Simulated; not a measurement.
# Heat carried by phonons in CsSnBr3 (Pm-3m), part 2 of 4

Wanted: κ(T), lifetimes and mean free paths for CsSnBr3. The starting cell is a computed one from a database.

DFT PBEsol, scalar-relativistic, plane waves, PAW.

So far. Step 2 (Probe on a coarse mesh): The start is under -0.62 GPa at this level and looks like an insulator or semiconductor on this mesh. Step 4 (Relaxing to small residual forces and stress): The residual pressure is -3.8e-5 GPa, small enough for phonons. The relaxed cell has a = 5.765 Å (conventional setting).

## 5. Stability check by linear response

Third-order constants cost many supercell runs, so a linear-response run first checks that the crystal is harmonically stable.

input.yaml

```yaml
crystal:
  lattice:
    - [5.7652902595, 0.0, 0.0]
    - [0.0, 5.7652902595, 0.0]
    - [0.0, 0.0, 5.7652902595]
  atoms:
    - { symbol: Cs, position: [0.0, 0.0, 0.0] }
    - { symbol: Sn, position: [0.5, 0.5, 0.5] }
    - { symbol: Br, position: [0.5, 0.0, 0.5] }
    - { symbol: Br, position: [0.5, 0.5, 0.0] }
    - { symbol: Br, position: [0.0, 0.5, 0.5] }
kpoints:
  mp_grid: { grid: [4, 4, 4] }
hamiltonian:
  xc: pbesol
scf:
  occupations: { method: gaussian, width: 0.02 }
output:
  eigenvalues: true
phonons:
  method: dfpt
  qmesh: [2, 2, 2]
  temperatures: { t_max: 1000, t_step: 50 }
  qpath:
    path:
      - [[0.0, 0.0, 0.0], [0.0, 0.5, 0.0], [0.5, 0.5, 0.0], [0.0, 0.0, 0.0], [0.5, 0.5, 0.5], [0.0, 0.5, 0.0]]
      - [[0.5, 0.5, 0.5], [0.5, 0.5, 0.0]]
    npoints: 10
```

Run with:

```sh
$ dft run input.yaml --threads 8 --pin off --max-ram 16384MiB --backend cpu --events-out ev --progress --plain --runs-dir out
```

Numbers of over 12 decimals in the logs are rounded to 6 here.

Log:

```text
[...]
Crystal: 5 atoms, lattice volume = 191.630 Å³
Basis set: ecut = 420 eV, 3743 PW (Γ), exchange–correlation on 80×80×80 points (8 copies of the dense FFT grid, shifted against one another)
Bands: 27, of which v1, the nominal top of the filled ones, is band 22 counted from 1 (21 counted from 0)
Symmetry: 48 space group operations
k-points: 10 of 64
[...]
SCF iter   1: F=—  HF=-19750.999295 eV  |F-HF|=—  |Δ(HF+E_count)|=         —  Δρ=1.74e-3  dr2=7.90e-3  ethr=1.77e-3  ⟨swp⟩=8.2  Hψ=1429  notcnv=0
[...]
SCF iter  10: F=-19750.997736 eV  HF=-19750.997736 eV  |F-HF|=3.64e-12  |Δ(HF+E_count)|=  9.82e-11  Δρ=2.50e-8  dr2=1.64e-12  ethr=1.00e-12  ⟨swp⟩=12.3  Hψ=1534  notcnv=0
SCF 1 converged in 10 iterations: F = -19750.997736 eV  dr2 = 1.64e-12
[...]
SCF iter   4: F=-19750.997736 eV  HF=-19750.997736 eV  |F-HF|=3.64e-12  |Δ(HF+E_count)|=  1.82e-11  Δρ=1.03e-7  dr2=9.50e-12  ethr=1.00e-12  ⟨swp⟩=2.5  Hψ=757  notcnv=0
SCF 2 converged in 4 iterations: F = -19750.997736 eV  dr2 = 9.50e-12
k-points: 18 of 64 (irreducible under 8 space group operations, time reversal used)
[...]
SCF iter   3: F=-19750.997736 eV  HF=-19750.997736 eV  |F-HF|=3.27e-11  |Δ(HF+E_count)|=  1.46e-11  Δρ=2.22e-7  dr2=4.96e-11  ethr=1.00e-12  ⟨swp⟩=10.6  Hψ=1961  notcnv=0
SCF 3 converged in 3 iterations: F = -19750.997736 eV  dr2 = 4.96e-11
NSCF: frozen V_eff on 4 k-points
DFPT response loops at Γ: preconditioner auto → Resta (q_TF=auto, 2.135 Å⁻¹)  ε∞=16.9 (no band partly filled); β = 1.00, the filter's whole step (`scf.mixing.beta` (0.50) is not read by the response loops at its default; to damp them type it under 1.00, their step now; it binds the ground state too); Broyden in place of MSR1
── the response to a field inside a basis, on 10×10×10 k-points: an SCF that follows is theirs, and a resumed run solves both again ──
Bands: 23, of which v1, the nominal top of the filled ones, is band 22 counted from 1 (21 counted from 0)
k-points: 35
[...]
Eigensolver: Dense (35 Hₖ)
SCF iter   1: F=—  HF=-19751.058923 eV  |F-HF|=—  |Δ(HF+E_count)|=         —  Δρ=9.02e-4  dr2=1.61e-3  ethr=1.00e-1
[...]
SCF iter   5: F=-19751.058498 eV  HF=-19751.058498 eV  |F-HF|=1.55e-8  |Δ(HF+E_count)|=   1.92e-7  Δρ=3.56e-6  dr2=6.32e-8  ethr=2.61e-9
SCF 1 converged in 5 iterations: F = -19751.058498 eV  dr2 = 6.32e-8
[...]
WARN: eigensolver did not converge in 2 slots of this pass, the one above among them; of largest residual over every band (k=8): 1 band(s) unlocked (lowest unlocked band 26, counted from 0; max residual 5.35e-5 eV among the unlocked bands, 5.35e-5 eV over every band); of lowest unlocked band (k=4): band 26
[...]
DFPT response loops at q = (0, 0, 0) (fractional): preconditioner auto → Resta (q_TF=auto, 2.135 Å⁻¹)  ε∞=16.9 (no band partly filled); β = 1.00, the filter's whole step (`scf.mixing.beta` (0.50) is not read by the response loops at its default; to damp them type it under 1.00, their step now; it binds the ground state too); Broyden in place of MSR1
[...]
SCF converged after 10 iterations
Free energy (F): -19750.997736 eV
[...]
Internal energy: -19750.997736 eV  (E = F + TS)
E sigma→0 (E₀):  -19750.997736 eV
Fermi energy:    5.114420 eV
[...]
--- Band table (eV; the first three rows and the last of 10) ---
  k-point 0: bands = [... 18 lower, 1.7065, 1.8613, 1.8613, 1.8613, 6.9003, 7.9199, 7.9199, 8.5621, ... 1 higher]
  k-point 1: bands = [... 18 lower, 1.6273, 1.7849, 1.7849, 1.9912, 7.5236, 8.1137, 8.3360, 8.4092, ... 1 higher]
  k-point 2: bands = [... 18 lower, 1.5524, 1.7239, 1.7239, 2.8623, 6.2999, 8.4114, 9.0005, 9.0510, ... 1 higher]
  k-point 9: bands = [... 18 lower, 2.2503, 2.2503, 2.2503, 5.0103, 5.2206, 5.2206, 5.2206, 8.4001, ... 1 higher]
--- Phonons (Γ-DFPT): 4 representative perturbations + reference (Σ response iterations 12) ---
  ASR residual: 4.683e-5 → 0.000e0 eV/Å²; symmetrization residual: 3.088e-5 eV/Å²
  ASR residual per site (eV/Å²): 1.94e-5 4.68e-5 1.68e-5 1.68e-5 1.68e-5
  Γ frequencies (cm⁻¹): -57.98 -57.98 -57.98 0.00 0.00 0.00 10.00 10.00 10.00 17.52 17.52 17.52 55.55 55.55 55.55
  Unit cell's response to a homogeneous field: 3 representative field directions (Σ response iterations 18)
  ε∞ (high-frequency dielectric tensor):
        8.566611     0.000000    -0.000000
        0.000000     8.566611     0.000000
       -0.000000     0.000000     8.566611
  ε⁰ (static dielectric tensor): not given — the deck does not say what the cell's rigid motions are, and on a molecule in a box or a wire the rigid rotations would enter the sum over the modes at Γ. For a crystal or a slab, whose only rigid motions are the translations, set phonons.rigid_motions: translations.
  Born effective charges Z* (e; rows j = field, columns β = displacement):
    site 0:
         1.33627    0.00000   -0.00000
         0.00000    1.33627    0.00000
         0.00000    0.00000    1.33627
    site 1:
         5.14439    0.00000   -0.00000
        -0.00000    5.14439    0.00000
         0.00000    0.00000    5.14439
    site 2:
        -0.56126   -0.00000   -0.00000
        -0.00000   -5.35815    0.00000
         0.00000    0.00000   -0.56126
    site 3:
        -0.56126   -0.00000    0.00000
         0.00000   -0.56126    0.00000
         0.00000    0.00000   -5.35815
    site 4:
        -5.35815    0.00000   -0.00000
        -0.00000   -0.56126    0.00000
        -0.00000    0.00000   -0.56126
  Z* charge neutrality: 2.019e-5 e pre-enforcement
  solved inside a basis spanned on the 4×4×4 k-mesh, on 10×10×10 k-points transformed towards the longest dipole: ε∞ is read to err by 3.0e-2, Z* by 2.4e-2 e; Z* is corrected for what the basis lacks
  optical modes at Γ without the LO–TO term, one row a degenerate level:
      ω (cm⁻¹)  modes    IR ((D/Å)²/amu)
        -57.98      3             4.2445
         10.00      3             0.0000
         17.52      3             3.4058
         55.55      3            34.1235
  optical modes at Γ + LO–TO along q̂ = [1.0000, 0.0000, 0.0000]:
      ω (cm⁻¹)  modes    IR ((D/Å)²/amu)
        -57.98      2             2.8296
        -53.80      1             0.0858
         10.00      3             0.0000
         17.52      2             2.2705
         23.24      1             0.0260
         55.55      2            22.7490
        143.10      1            13.8127
  optical modes at Γ + LO–TO along q̂ = [0.0000, 1.0000, 0.0000]:
      ω (cm⁻¹)  modes    IR ((D/Å)²/amu)
        -57.98      2             2.8296
        -53.80      1             0.0858
         10.00      3             0.0000
         17.52      2             2.2705
         23.24      1             0.0260
         55.55      2            22.7490
        143.10      1            13.8127
  optical modes at Γ + LO–TO along q̂ = [0.0000, 0.0000, 1.0000]:
      ω (cm⁻¹)  modes    IR ((D/Å)²/amu)
        -57.98      2             2.8296
        -53.80      1             0.0858
         10.00      3             0.0000
         17.52      2             2.2705
         23.24      1             0.0260
         55.55      2            22.7490
        143.10      1            13.8127
--- Phonons (arbitrary-q DFPT): 4 irreducible q on the 2×2×2 mesh ---
  q = [0.0000, 0.0000, 0.0000] (star 1, of the zone-centre solve; hermiticity 7.13e-5, symmetrization 3.64e-11): -57.98 -57.98 -57.98 -0.00 0.00 0.00 10.00 10.00 10.00 17.52 17.52 17.52 55.55 55.55 55.55
  q = [0.0000, 0.0000, -0.5000] (star 3, 9 solved perturbations in 216 linear systems a pass and spin channel, the states on 27 of 64 k-point pairs; hermiticity 1.46e-6, symmetrization 4.69e-8): 8.30 8.30 12.26 12.26 28.03 28.03 28.36 30.56 30.56 36.62 37.39 60.95 60.95 121.99 153.00
[...]
sum rule: each row above includes the acoustic sum rule's correction from the zone centre's row sums; it moved no ω² by more than (0.33 cm⁻¹)²
  mesh force constants: q→R imaginary residual 7.19e-18; ASR residual 4.683e-5 → 0.000e0 eV/Å²; symmetrization residual 6.217e-15 eV/Å²
  interpolated dispersion: 63 rows × 15 modes
  density of states and harmonic sums: on the 12×12×12 q-mesh, interpolated from the force constants of a 2×2×2 supercell (with the dipole–dipole term)
  largest difference from the sums on the solved wave vectors: F 3.43e-1 eV, S 4.01e-4 and C_V 7.69e-5 eV/K
  zero-point energy: 0.047062 eV/cell   skipped modes (ω ≤ 0): 185, of them read as no rigid motion or as one in doubt: 182 (2.167e0 modes/cell left out, lowest -57.98 cm⁻¹)   left out of the sums: 1.45e-1 of the cell's modes: C_V's classical limit lies that fraction below 3 k_B per atom; for a crystal, a wire or a layer, F and S can be off by more, and a phonons.interpolated_qmesh denser along its periods is the remedy for the sampling
```

Elapsed: 76 s, on 8 threads of Arm Neoverse V1, shared host; peak memory 1.1 GiB; 9 min of CPU time.

Numbers from this step:

```
gap on the k-mesh            : 0.2104 eV
lowest frequency on the path : -57.98 cm⁻¹
point group                  : m-3m
highest frequency            : 160.8 cm⁻¹
```

LO-TO term included. The phonon branches at the labelled points (cm⁻¹):

```
    point  branch 1  branch 2  branch 3  branch 4  branch 12  branch 13  branch 14  branch 15
        Γ       -58       -58       -54         0         23         56         56        143
        X         8         8        12        12         61         61        122        153
        M       -29        11        11        15        122        122        138        157
        Γ       -58       -58       -54         0         23         56         56        143
        R       -29       -29       -29        15        123        137        137        161
        X         8         8        12        12         61         61        122        153
jump to R       -29       -29       -29        15        123        137        137        161
        M       -29        11        11        15        122        122        138        157
```

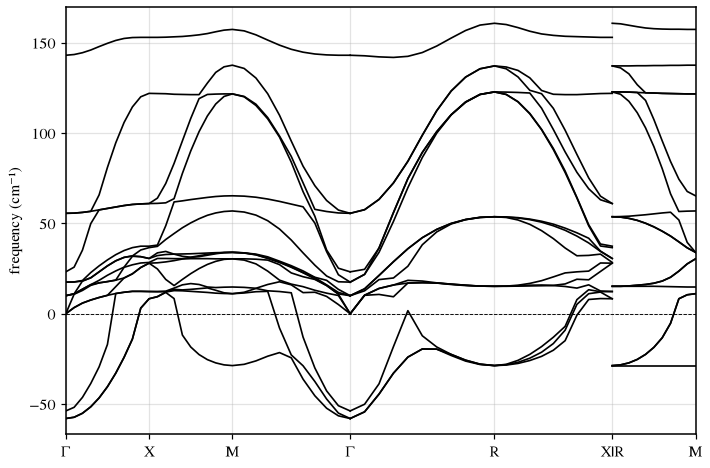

Phonon branches along the path.

The phonon density of states has structure finer than the step of the table below, so its rows give means over 10 cm⁻¹, whole bins alone (the curve runs from -59 to 161 cm⁻¹). Peaks (cm⁻¹: height): -21.0: 0.117, 15.0: 0.462, 119.0: 0.119, 153.0: 0.140.

Tetrahedra on 12 12 12, mean over bins of 2 cm⁻¹. Phonon density of states against wavenumber; means over each step:

```
wavenumber (cm⁻¹)  phonon density of states (1/cm⁻¹/cell)
              -50                                 0.00526
              -40                                  0.0110
              -30                                  0.0413
              -20                                  0.0939
              -10                                  0.0476
                0                                  0.0357
               10                                   0.136
               20                                   0.240
               30                                   0.129
               40                                   0.129
               50                                   0.102
               60                                  0.0565
               70                                  0.0631
               80                                  0.0467
               90                                  0.0490
              100                                  0.0471
              110                                  0.0595
              120                                  0.0799
              130                                  0.0228
              140                                  0.0124
              150                                  0.0755
```

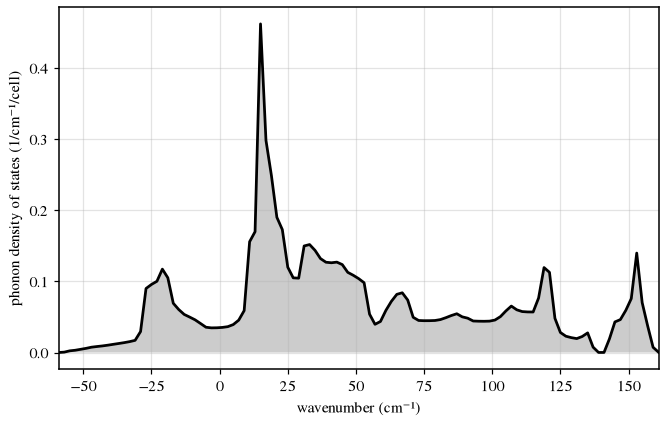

Phonon density of states, plotted against wavenumber.

Born charge (rows field, columns displacement) (e), principal values of the symmetric part by kind of site:

```csv
atom,atoms with these values,low,middle,high,mean
Cs1,1,1.34,1.34,1.34,1.34
Sn2,1,5.14,5.14,5.14,5.14
Br3,3,-5.36,-0.56,-0.56,-2.16
```

In full for Cs1:

```
1.34 0.00 0.00
0.00 1.34 0.00
0.00 0.00 1.34
```

ε∞:

```
8.57 0.00 0.00
0.00 8.57 0.00
0.00 0.00 8.57
```

The lowest solved frequency is -58.0 cm⁻¹, so the cell is unstable here and gives no valid free energy.

[end of part 2 of 4]

[Logs are printed without paths, hosts, clocks, repeated set-up lines and the standing remarks that a program may print on its own settings, such as how far it seeks lower states.]

[Hosts, paths, dates, database ids (printed as entryN), source tags and the programs' standing remarks are cut or masked in the printed files.]

[A step with changed settings may run another functional than the one named; its input shows which.]
